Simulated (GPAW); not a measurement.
# How NMR lines of Li₂VO₂F move with temperature

Li₂VO₂F in the trigonal space group P3̄m1. Each V ion has spin 1; the little of its spin density that sits at the other nuclei shifts their NMR lines. That density was computed in GPAW with revPBE (U = 3.2 eV on V), the atoms as given and all moments parallel, and scaled down to the polarisation that a field gives above the ordering temperature, as S(S + 1)/(T − θ), with θ set to zero, which leaves the size of the shifts rough.

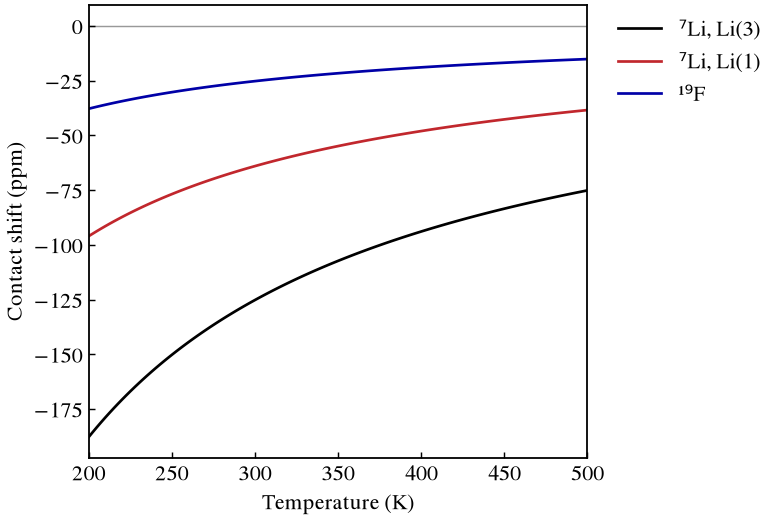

Of the nuclei drawn, Li(3) shifts most, from −171 ppm at 220 K to −78.2 ppm at 480 K. Nearest V atoms: six at 2.99 Å from Li(3); three at 3.01 Å from Li(1). With θ = 0 each shift is proportional to 1/T, which is Curie's law; couplings between the moments change that. O is not drawn. Where the shift is negative, as on Li(3), Li(1) and F, the spin density at the nucleus points against the moments. Ordinary chemical shifts hardly change with temperature, so such a plot tells the two apart. Orbital shifts and those from an anisotropic g aren't included. The moment is taken as spin alone, though V in this state can carry an orbital part. The run says nothing on whether this crystal structure is the stable one.

Run time: 37 s on 4 MPI ranks of Arm Neoverse V2, shared host (GPAW, SCF, revPBE+U, spin-polarised, Li2VO2F, 12 atoms, k-mesh 7×7×2, cutoff 500 eV).
